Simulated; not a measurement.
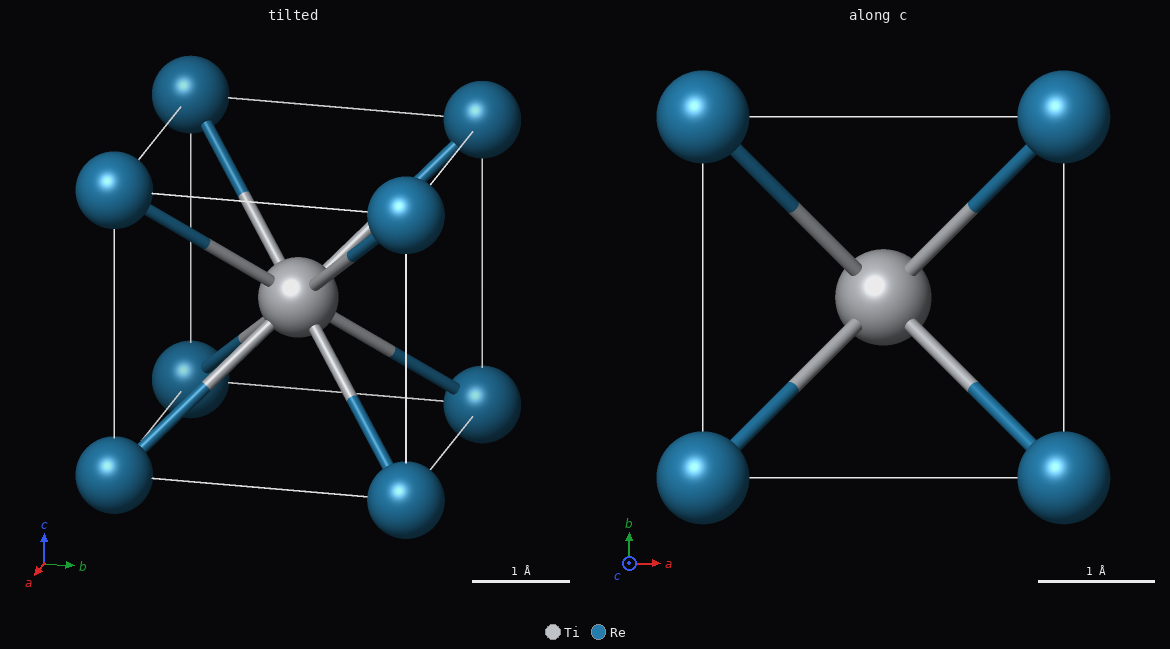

Ball-and-stick representation of a periodic structure, projected slightly off an axis and along the c axis. Thin lines show the conventional unit cell, with boundary atoms drawn in all their periodic places. Cell: a = 3.12 Å, b = 3.12 Å, c = 3.12 Å, α = 90.00°, β = 90.00°, γ = 90.00°.

The cell started as a structure as deposited in the Crystallography Open Database. Earlier steps of the study may have refined or changed the cell and positions. It was the input of a calculation with the program.

Question: What is this?

Answer: The formula is TiRe. Space group Pm-3m (No. 221), lattice primitive cubic. Among the common structure types it is caesium chloride (CsCl, B2) type. The cell has 2 atoms, namely 1 Ti, 1 Re. Each Ti atom is coordinated by eight Re in a cubic arrangement at about 2.7 Å. Re is surrounded by eight Ti in a cubic arrangement at about 2.7 Å. Not all metal-metal contacts are counted. The bonds build a three-dimensional framework.

Results below were computed with DFT r2SCAN, scalar-relativistic, plane waves, PAW; the settings were a 500 eV plane-wave basis, k-points on a 14×14×14 grid, Gaussian smearing of 0.1 eV, no spin polarisation.

Question: How large a gap does the method give, if there is one?

Answer: A metal: bands cross the Fermi level.

Question: What are the atomic charges by Bader's partition?

Answer: Ti +1.35 e; Re -1.35 e.

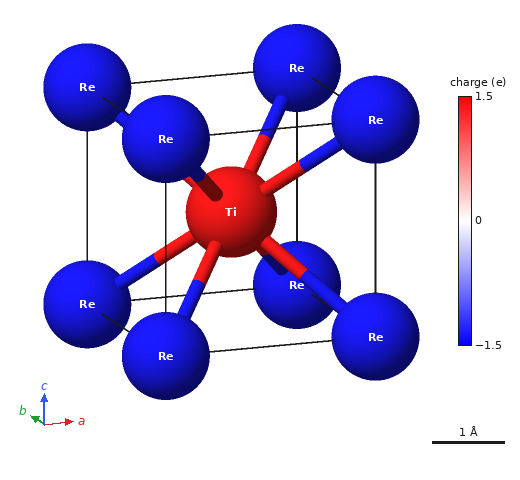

The atoms coloured by those charges. The run's cell of 2 atoms is drawn.

Question: Are forces and stress small enough to call this relaxed?

Answer: No. All forces vanish to within 0.01 eV/Å. The pressure is -3.1 GPa, so the cell would contract.

Cost: the r2SCAN single point behind this (2 atoms in its input) took 29 s on one thread (processor not recorded). The program was a development build.
